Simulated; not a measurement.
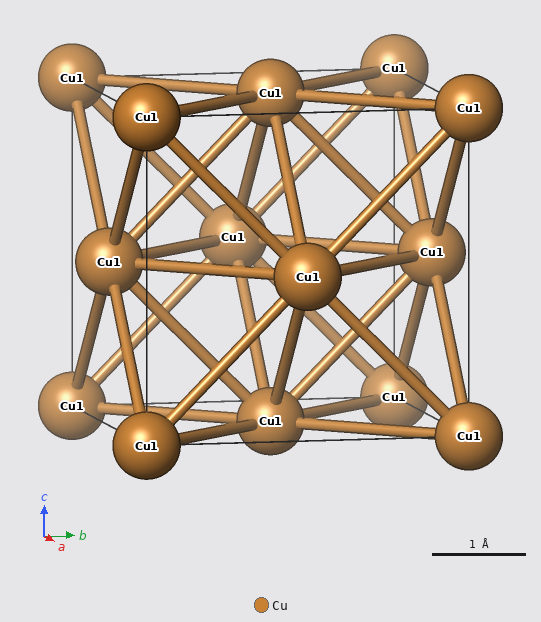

Figure 1. The starting structure (ball-and-stick view of the cell 4 times as large as that of the calculation, set on its symmetry axes, seen slightly off an axis; atoms are numbered from 1 in the order of the input). An atom can appear more than once, as a periodic image. Near neighbours in the periodic cell (some may lie outside the picture): Cu has 12 Cu at 2.53 Å.

**Cu: geometry relaxation**

The run: geometry relaxation of Cu (Fm-3m, 1 atom in the cell). Method and program: DFT r2SCAN, scalar-relativistic, plane waves, PAW, no spin polarisation.

The structure was made by swapping elements on the sites of another compound; it need not be a known phase. It belongs to a series of runs on one base structure; here: Ag -> Cu on all its sites, cell and atoms relaxed. Figures and captions count atoms from 1; the log counts them from 0 in places.

**Input file**
```yaml
crystal:
  lattice:
    - [0.0, 1.7922763663, 1.7922763663]
    - [1.7922763663, 0.0, 1.7922763663]
    - [1.7922763663, 1.7922763663, 0.0]
  atoms:
    - { symbol: Cu, position: [0.0, 0.0, 0.0] }
basis:
  ecutwfc: 500
kpoints:
  mp_grid: { grid: [20, 20, 20] }
hamiltonian:
  xc: r2scan
scf:
  occupations: { method: gaussian, width: 0.1 }
output:
  forces: true
  stress: true
  eigenvalues: true
  write_density: true
  write_potential: true
  elf: true
  volumetric_format: npy
relax:
  adjacent_minimum: "off"
  f_tol: 0.01
  max_steps: 60
  cell: { stress_tol: 0.1 }
```

Run on 1 thread of Intel Xeon @ 2.50GHz (Skylake/Cascade Lake), 189 GiB of memory available, shared host.

Command:
```bash
dft run input.yaml --threads 1 --pin off --max-ram 2560MiB --backend cpu --events-out ev --progress --plain --runs-dir out
```

**What the program printed**
```
Engine: dft, x86_64-unknown-linux-gnu
Pseudopotentials: kind: paw
Pseudopotential: Cu, paw, valence charge 19, recommended cutoff 500 eV (meta_gga), Cu.paw
Functional definition: r2SCAN
  parameter k0 = 0.174
  parameter k1 = 0.065
  parameter a1 = 4.9479
  exchange = r2scan_x(k0 = k0, k1 = k1, a1 = a1)
  correlation = r2scan_c
Crystal: 1 atoms, lattice volume = 11.514 Å³
Basis set: ecut = 500 eV, 283 PW (Γ), exchange–correlation on 80×80×80 points (64 copies of the dense FFT grid, shifted against one another)
Bands: 14, of which v1, the nominal top of the filled ones, is band 10 counted from 1 (9 counted from 0)
Symmetry: 48 space group operations
Space group: Fm-3m (ITA 225), of the structure as read, at distance tolerance 2.3e-5 Å
k-points: 256 of 8000
Non-local potential: Cu, projectors of the file, l = 0: 3, l = 1: 2, l = 2: 3, l = 3: 1
PAW form: soft (Blöchl's): semilocal exchange-correlation on the pseudo side does not see the compensation charge
PAW frozen core: Cu, regenerated for the run's functional (the file was generated under x = pbe(κ = 0.804, μ = 0.2195149727645171), c = pbe(β = 0.06672455060314922))
PAW one-centre angular grid: Cu, 590 points (default); XC on 160 Gauss nodes
Initial density: superposition of atomic densities (neutral atoms: chi_scale 0, normalization atom), corrected by the library's trained network
Initial wavefunctions: pseudopotential atomic-orbital guess
Functional: x = r2scan, c = r2scan; τ floored in thin density (d = 2e-4 eV/Å³)
SCF iter   1: F=—  HF=-6631.257964 eV  |F-HF|=—  |Δ(HF+E_count)|=         —  Δρ=4.06e-2  dr2=1.04e-1  dr2_τ=7.73e-4  ethr=1.77e-3  ⟨swp⟩=5.1  Hψ=17833  notcnv=0
preconditioner: auto → none  [metal: Δε(μ)=0.082 eV  Ē_g=18.291 eV  σ=0.100 eV  W_gap=0.43  n_scr=0 (ndim 8)  ℏωp=36.3 eV  f_vac=0.000  D(μ)=0.23/eV (n_scr^D=0)]
SCF iter   2: F=—  HF=-6631.269551 eV  |F-HF|=—  |Δ(HF+E_count)|=   1.16e-2  Δρ=3.95e-2  dr2=9.67e-2  dr2_τ=1.11e-3  ethr=5.45e-4  ⟨swp⟩=2.7  Hψ=8310  notcnv=0  defer=104
SCF iter   3: F=—  HF=-6631.239262 eV  |F-HF|=—  |Δ(HF+E_count)|=   3.03e-2  Δρ=4.42e-3  dr2=1.29e-3  dr2_τ=8.55e-6  ethr=5.09e-4  ⟨swp⟩=2.1  Hψ=6072  notcnv=0  defer=104
SCF iter   4: F=—  HF=-6631.239197 eV  |F-HF|=—  |Δ(HF+E_count)|=   6.45e-5  Δρ=4.12e-4  dr2=1.66e-5  dr2_τ=6.76e-7  ethr=6.81e-6  ⟨swp⟩=1.4  Hψ=4378  notcnv=0  defer=104
SCF iter   5: F=—  HF=-6631.239199 eV  |F-HF|=—  |Δ(HF+E_count)|=   2.42e-6  Δρ=1.52e-4  dr2=1.43e-6  dr2_τ=2.55e-8  ethr=8.72e-8  ⟨swp⟩=2.4  Hψ=4777  notcnv=0  defer=104
SCF iter   6: F=—  HF=-6631.239203 eV  |F-HF|=—  |Δ(HF+E_count)|=   3.12e-6  Δρ=4.22e-5  dr2=1.27e-7  dr2_τ=1.23e-9  ethr=7.54e-9  ⟨swp⟩=2.0  Hψ=4906  notcnv=0  defer=104
SCF iter   7: F=-6631.239203 eV  HF=-6631.239203 eV  |F-HF|=9.46e-11  |Δ(HF+E_count)|=   2.33e-8  Δρ=1.41e-6  dr2=6.88e-11  dr2_τ=6.80e-12  ethr=5.26e-10  ⟨swp⟩=9.3  Hψ=22516  notcnv=0
SCF 1 converged in 7 iterations: F = -6631.239203 eV  dr2 = 6.88e-11
  greatest PAW one-centre occupation: 1.000 electrons in one spin orbital (limit 2), on the Cu atom at site 0 (counted from 0), in its partial waves of l = 0
relax step   1: F+E_penalty+E_count = -6631.23920258 eV  Δ(F+E_penalty+E_count) = +0.000e0 eV  max|allowed force component| = 0.000e0 eV/Å  Δτ_max = 0.0000 Å  P = -1.060 GPa  Ω = 11.514 Å³  (7 SCF iters, dr2 threshold 1.00e-7 eV, accepted)
Crystal: 1 atoms, lattice volume = 11.477 Å³
Initial density: handed on by an earlier stage of this run
Initial wavefunctions: those handed on with the density
iter 1 solved again at ethr=9.50e-7 eV; its pass at ethr=3.10e-3 eV (dr2=1.81e-4 eV) is discarded
SCF iter   1: F=—  HF=-6631.239259 eV  |F-HF|=—  |Δ(HF+E_count)|=         —  Δρ=1.58e-3  dr2=1.76e-4  dr2_τ=1.21e-4  ethr=9.50e-7  ⟨swp⟩=1.1  Hψ=20025  notcnv=0
preconditioner: auto → none  [metal: Δε(μ)=0.050 eV  Ē_g=18.100 eV  σ=0.100 eV  W_gap=0.26  n_scr=0 (ndim 8)  ℏωp=36.4 eV  f_vac=0.000  D(μ)=0.24/eV (n_scr^D=0)]
SCF iter   2: F=—  HF=-6631.239495 eV  |F-HF|=—  |Δ(HF+E_count)|=   2.36e-4  Δρ=2.15e-3  dr2=2.76e-4  dr2_τ=1.94e-6  ethr=9.25e-7  ⟨swp⟩=2.4  Hψ=5510  notcnv=0
SCF iter   3: F=—  HF=-6631.239421 eV  |F-HF|=—  |Δ(HF+E_count)|=   7.34e-5  Δρ=6.63e-4  dr2=2.38e-5  dr2_τ=2.94e-7  ethr=9.25e-7  ⟨swp⟩=2.4  Hψ=4849  notcnv=0
SCF iter   4: F=—  HF=-6631.239410 eV  |F-HF|=—  |Δ(HF+E_count)|=   1.09e-5  Δρ=2.40e-5  dr2=2.17e-8  dr2_τ=1.40e-9  ethr=5.26e-10  ⟨swp⟩=7.2  Hψ=27107  notcnv=0
SCF iter   5: F=—  HF=-6631.239410 eV  |F-HF|=—  |Δ(HF+E_count)|=   2.07e-7  Δρ=7.24e-5  dr2=2.98e-7  dr2_τ=5.92e-10  ethr=1.14e-10  ⟨swp⟩=8.5  Hψ=23686  notcnv=0  recentre
SCF iter   6: F=-6631.239410 eV  HF=-6631.239410 eV  |F-HF|=2.93e-8  |Δ(HF+E_count)|=   2.58e-8  Δρ=2.35e-5  dr2=3.47e-8  dr2_τ=8.66e-11  ethr=1.14e-10  ⟨swp⟩=4.9  Hψ=18574  notcnv=0
SCF 2 converged in 6 iterations: F = -6631.239410 eV  dr2 = 3.47e-8
relax step   2: F+E_penalty+E_count = -6631.23941040 eV  Δ(F+E_penalty+E_count) = -2.078e-4 eV  max|allowed force component| = 0.000e0 eV/Å  Δτ_max = 0.0000 Å  P = -0.535 GPa  Ω = 11.477 Å³  energy of the carried Pulay correction = +1.979e-5 eV  (6 SCF iters, dr2 threshold 1.00e-7 eV, accepted)
Crystal: 1 atoms, lattice volume = 11.439 Å³
iter 1 solved again at ethr=9.47e-7 eV; its pass at ethr=3.10e-3 eV (dr2=1.80e-4 eV) is discarded
SCF iter   1: F=—  HF=-6631.239336 eV  |F-HF|=—  |Δ(HF+E_count)|=         —  Δρ=1.58e-3  dr2=1.75e-4  dr2_τ=1.25e-4  ethr=9.47e-7  ⟨swp⟩=1.1  Hψ=20071  notcnv=0
preconditioner: auto → none  [metal: Δε(μ)=0.051 eV  Ē_g=18.142 eV  σ=0.100 eV  W_gap=0.27  n_scr=0 (ndim 8)  ℏωp=36.4 eV  f_vac=0.000  D(μ)=0.24/eV (n_scr^D=0)]
SCF iter   2: F=—  HF=-6631.239579 eV  |F-HF|=—  |Δ(HF+E_count)|=   2.43e-4  Δρ=2.15e-3  dr2=2.76e-4  dr2_τ=1.94e-6  ethr=9.22e-7  ⟨swp⟩=2.4  Hψ=5493  notcnv=0
SCF iter   3: F=—  HF=-6631.239507 eV  |F-HF|=—  |Δ(HF+E_count)|=   7.28e-5  Δρ=6.72e-4  dr2=2.43e-5  dr2_τ=2.98e-7  ethr=9.22e-7  ⟨swp⟩=2.5  Hψ=4887  notcnv=0
SCF iter   4: F=—  HF=-6631.239494 eV  |F-HF|=—  |Δ(HF+E_count)|=   1.29e-5  Δρ=2.60e-5  dr2=2.27e-8  dr2_τ=1.46e-9  ethr=5.26e-10  ⟨swp⟩=7.2  Hψ=27082  notcnv=0
SCF iter   5: F=—  HF=-6631.239494 eV  |F-HF|=—  |Δ(HF+E_count)|=   2.26e-7  Δρ=7.61e-5  dr2=3.28e-7  dr2_τ=6.60e-10  ethr=1.20e-10  ⟨swp⟩=8.5  Hψ=23759  notcnv=0  recentre
SCF iter   6: F=-6631.239494 eV  HF=-6631.239494 eV  |F-HF|=3.11e-8  |Δ(HF+E_count)|=   3.07e-8  Δρ=2.42e-5  dr2=3.66e-8  dr2_τ=9.16e-11  ethr=1.20e-10  ⟨swp⟩=5.0  Hψ=18674  notcnv=0
SCF 3 converged in 6 iterations: F = -6631.239494 eV  dr2 = 3.66e-8
relax step   3: F+E_penalty+E_count = -6631.23949390 eV  Δ(F+E_penalty+E_count) = -8.350e-5 eV  max|allowed force component| = 0.000e0 eV/Å  Δτ_max = 0.0000 Å  P = +0.006 GPa  Ω = 11.439 Å³  energy of the carried Pulay correction = +3.988e-5 eV  (6 SCF iters, dr2 threshold 1.00e-7 eV, accepted)
Initial wavefunctions: pseudopotential atomic-orbital guess (no wavefunctions were taken with the density)
iter 1 solved again at ethr=1.13e-10 eV; its pass at ethr=3.10e-3 eV (dr2=2.14e-8 eV) is discarded
SCF iter   1: F=—  HF=-6631.239454 eV  |F-HF|=—  |Δ(HF+E_count)|=         —  Δρ=1.82e-5  dr2=1.63e-8  dr2_τ=1.00e-8  ethr=1.13e-10  ⟨swp⟩=4.0  Hψ=31032  notcnv=0
preconditioner: auto → none  [metal: Δε(μ)=0.049 eV  Ē_g=18.147 eV  σ=0.100 eV  W_gap=0.26  n_scr=0 (ndim 8)  ℏωp=36.4 eV  f_vac=0.000  D(μ)=0.24/eV (n_scr^D=0)]
SCF iter   2: F=—  HF=-6631.239454 eV  |F-HF|=—  |Δ(HF+E_count)|=   1.84e-8  Δρ=3.83e-5  dr2=8.85e-8  dr2_τ=1.13e-9  ethr=8.59e-11  ⟨swp⟩=2.0  Hψ=6034  notcnv=0
SCF iter   3: F=—  HF=-6631.239454 eV  |F-HF|=—  |Δ(HF+E_count)|=   1.79e-8  Δρ=4.92e-6  dr2=4.85e-10  dr2_τ=5.53e-10  ethr=8.59e-11  ⟨swp⟩=2.1  Hψ=5700  notcnv=0
SCF iter   4: F=—  HF=-6631.239454 eV  |F-HF|=—  |Δ(HF+E_count)|=   2.75e-9  Δρ=1.26e-6  dr2=6.28e-11  dr2_τ=1.07e-11  ethr=2.55e-12  ⟨swp⟩=2.0  Hψ=6034  notcnv=0
SCF iter   5: F=-6631.239454 eV  HF=-6631.239454 eV  |F-HF|=1.82e-12  |Δ(HF+E_count)|=  1.24e-10  Δρ=3.02e-7  dr2=5.46e-12  dr2_τ=1.27e-13  ethr=1.00e-12  ⟨swp⟩=5.0  Hψ=13331  notcnv=0
SCF 4 converged in 5 iterations: F = -6631.239454 eV  dr2 = 5.46e-12
relax step   4: F+E_penalty+E_count = -6631.23945380 eV  Δ(F+E_penalty+E_count) = +4.010e-5 eV  max|allowed force component| = 0.000e0 eV/Å  Δτ_max = 0.0000 Å  P = -0.000 GPa  Ω = 11.439 Å³  stress off target by 1.21e-5 GPa  SCF on the basis re-selected at this cell (its energy is not comparable with the rows above)  (5 SCF iters)
```

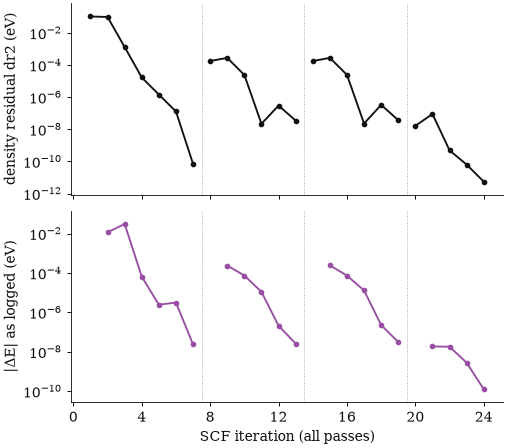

Figure 2. Convergence of the self-consistent field: density residual dr2 and size of the energy change against the SCF iteration. The dotted lines part the SCF passes of the relaxation: geometry steps, rejected trials and re-solves on a re-selected basis. The passes take 7, 6, 6 and 5 iterations.

```
basis re-selected at this cell: Δ(F+E_penalty+E_count) = +4.010e-5 eV, ΔP = -0.006 GPa vs the last step (what re-selecting the basis moved, of the pressure what is left beyond the Pulay correction that the steps carried, after the strain that the cell walked since its last selection, with what the two solves' SCF thresholds leave and, on support functions, any second-order correction that the steps lacked; it is no measure of the basis error at this ecutwfc). This SCF's stress stands 1.21e-5 GPa from its target on what of the cell is left free (relax.cell.stress_tol is 1.00e-1 GPa) and its largest allowed force component is 0.00e0 eV/Å (relax.f_tol is 1.00e-2 eV/Å): within both
SCF converged after 5 iterations
Free energy (F): -6631.239454 eV
Harris-Foulkes:  -6631.239454 eV  (|F-HF|=1.82e-12)
Internal energy: -6631.238241 eV  (E = F + TS)
E sigma→0 (E₀):  -6631.238848 eV
Entropy (-TS):   -0.001213 eV (-1.213 meV/atom)
Fermi energy:    17.228923 eV
--- Per-component energies (eV) ---
  E_band       = -374.718857
  E_kinetic    = 300.030539
  E_local      = -4001.853961  (includes V_loc(G=0)·N_el)
  E_nonlocal   = 395.367022
  E_hartree    = 1769.363491
  E_xc         = -83.935892
  E_vxc        = -124.878946  (∫ρ·V_xc dr)
  E_paw        = -1678.114893  (= ΣΔE_a)
  E_vpaw       = -491.102328  (= ΣTr[D̂ρ^β])
  E_aug_tail   = 0.000154  (compensation charges beyond the density's cutoff)
  E_vtau       = 8.991868  (kinetic-family band-sum trace: ∫τ·v_τ [+ j·A + Jᵃ·Aᵃ] dr)
  E_ewald      = -3331.793594
  E_core_change = -0.301108  (= ΣΔE_core)
  E_smearing   = -0.001213  (= −TS)
  E_closure    = 0.000000  (closes the sum)
  Σ components = -6631.239454   (vs F -6631.239454, Δ=0.00e0)
--- Forces (eV/Å), atoms counted from 1 ---
  atom   1  Cu    -0.00000000     0.00000000     0.00000000
  max |Σ_I F_I| component: 8.22e-33 eV/Å
--- Stress (GPa, compression-positive) ---
       -0.000012       0.000000       0.000000
        0.000000      -0.000012       0.000000
        0.000000       0.000000      -0.000012
  P = ⅓ Tr σ = -0.0000 GPa (-0.000 kbar)
--- Band table (eV; the first three rows and the last of 256) ---
  k-point 0: bands = ["-99.2613", "-55.0146", "-55.0146", "-55.0146", "7.2716", "14.0466", "14.0466", "14.0466", "14.9105", "14.9105", "40.9071", "44.0027", "44.0027", "44.0027"]
  k-point 1: bands = ["-99.2609", "-55.0177", "-55.0150", "-55.0150", "7.3689", "14.0249", "14.0654", "14.0654", "14.9029", "14.9029", "40.4320", "42.6567", "43.6717", "43.6717"]
  k-point 2: bands = ["-99.2597", "-55.0266", "-55.0164", "-55.0164", "7.6580", "13.9647", "14.1156", "14.1156", "14.8859", "14.8859", "38.4362", "41.8413", "43.0400", "43.0400"]
  k-point 255: bands = ["-99.2397", "-55.0976", "-55.0976", "-55.0627", "12.7911", "13.4723", "13.4723", "14.8645", "15.6996", "23.8244", "23.8244", "25.9832", "26.8867", "47.0515"]
--- Relaxed structure (3 steps of the walk, 3 accepted, 1 SCFs on fresh bases) ---
  F+E_penalty+E_count = -6631.23945380 eV   max|allowed force component| = 0.000e0 eV/Å   (the final SCF, on the basis selected at the relaxed cell)
  cell:  # Å, volume = 11.4386 Å³
    - [-1.8432160012552235e-34, 1.7883280845568792, 1.7883280845568792]
    - [1.7883280845568792, -2.892021704608317e-34, 1.7883280845568792]
    - [1.7883280845568792, 1.7883280845568792, -3.5250868480508382e-34]
  atoms:
    - { symbol: Cu, position: [0.0, 0.0, 0.0] }
```

**Trajectory as extended XYZ (Å, eV, eV/Å), 4 frames, from step=1 to step=4**
```
1
Lattice="0.0000 1.7923 1.7923 1.7923 0.0000 1.7923 1.7923 1.7923 0.0000" Properties=species:S:1:pos:R:3:forces:R:3 step=1 energy=-6631.23920 pressure_GPa=-1.06
Cu    0.0000    0.0000    0.0000    0.0000   0.0000   0.0000
1
Lattice="0.0000 1.7903 1.7903 1.7903 0.0000 1.7903 1.7903 1.7903 0.0000" Properties=species:S:1:pos:R:3:forces:R:3 step=2 energy=-6631.23941 pressure_GPa=-0.53
Cu    0.0000    0.0000    0.0000    0.0000   0.0000   0.0000
1
Lattice="0.0000 1.7883 1.7883 1.7883 0.0000 1.7883 1.7883 1.7883 0.0000" Properties=species:S:1:pos:R:3:forces:R:3 step=3 energy=-6631.23949 pressure_GPa=0.01
Cu    0.0000    0.0000    0.0000    0.0000   0.0000   0.0000
1
Lattice="0.0000 1.7883 1.7883 1.7883 0.0000 1.7883 1.7883 1.7883 0.0000" Properties=species:S:1:pos:R:3:forces:R:3 step=4 energy=-6631.23945 pressure_GPa=-0.00
Cu    0.0000    0.0000    0.0000    0.0000   0.0000   0.0000
```

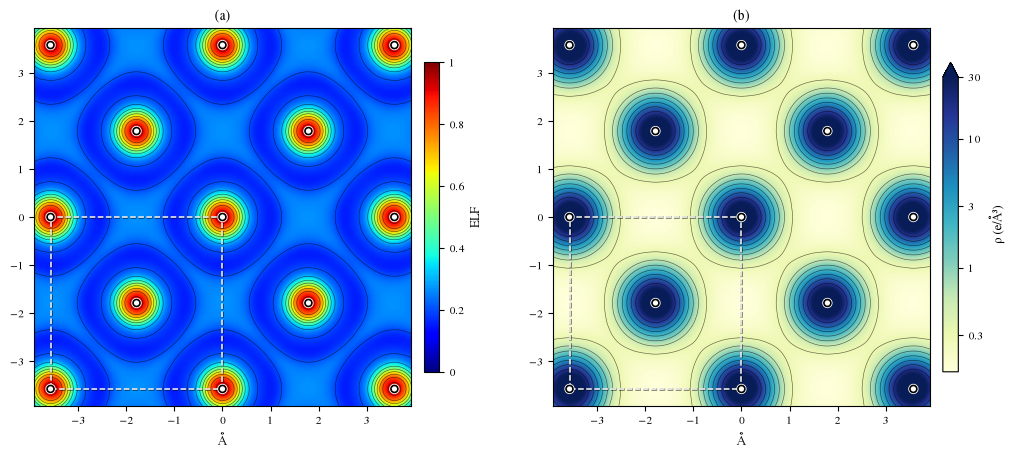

Figure 3. (a) electron localisation function; (b) valence pseudo-density on the (010) plane of the conventional cell. Circles mark the nuclei in the plane (Cu). Cu–Cu (2.53 Å): ρ at the midpoint is about 0.28 e/Å³; the ELF is about 0.20 at the midpoint (no shared electron pair). Away from the nuclei the density in this plane falls to 0.16 e/Å³ at its lowest. The strong features right at Cu lie inside the PAW spheres (semicore, d or f shells) and say nothing about bonding. In a PAW calculation such maps are meaningful between the atoms, not at the nuclei.

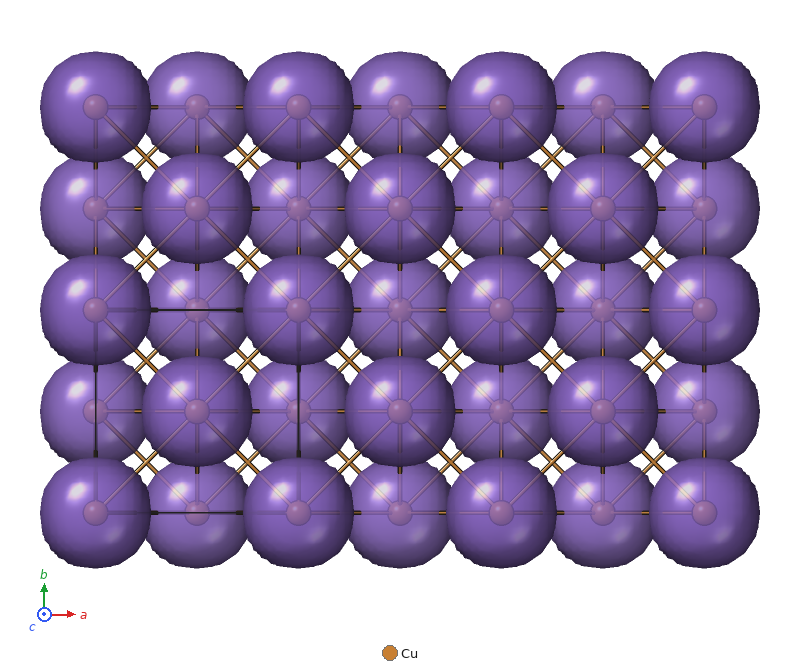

Figure 4. Isosurface of the valence pseudo-density at 0.4 e/Å³ (purple), seen along the c axis. Sticks mark near contacts. The outline is the cell set on symmetry axes. At this value the density breaks into separate islands; it holds about 90 % of the electrons treated as valence (semicore included). It is pinched off along the Cu–Cu (2.53 Å) contacts. On the grid the lowest density along these lines, outside the cores, is 0.28 e/Å³ (Cu–Cu, 2.53 Å).

**Key numbers**

| quantity | value |
| --- | --- |
| outcome | converged |
| space group (tolerance 0.01 Å) | Fm-3m (225) |
| electrons treated | 19 |
| free energy | −6631.2395 eV |
| Fermi energy | 17.229 eV |
| gap on the k-point mesh | none (metallic) |
| pressure | 0.00 GPa |
| final volume | 11.44 Å³ |
| largest force (length of the vector) at the end | under 0.001 eV/Å |
| final cell | a = 2.529 Å, b = 2.529 Å, c = 2.529 Å, α = 60.00°, β = 60.00°, γ = 60.00° |
| wall time | 48 s |
| peak memory | 0.41 GiB |
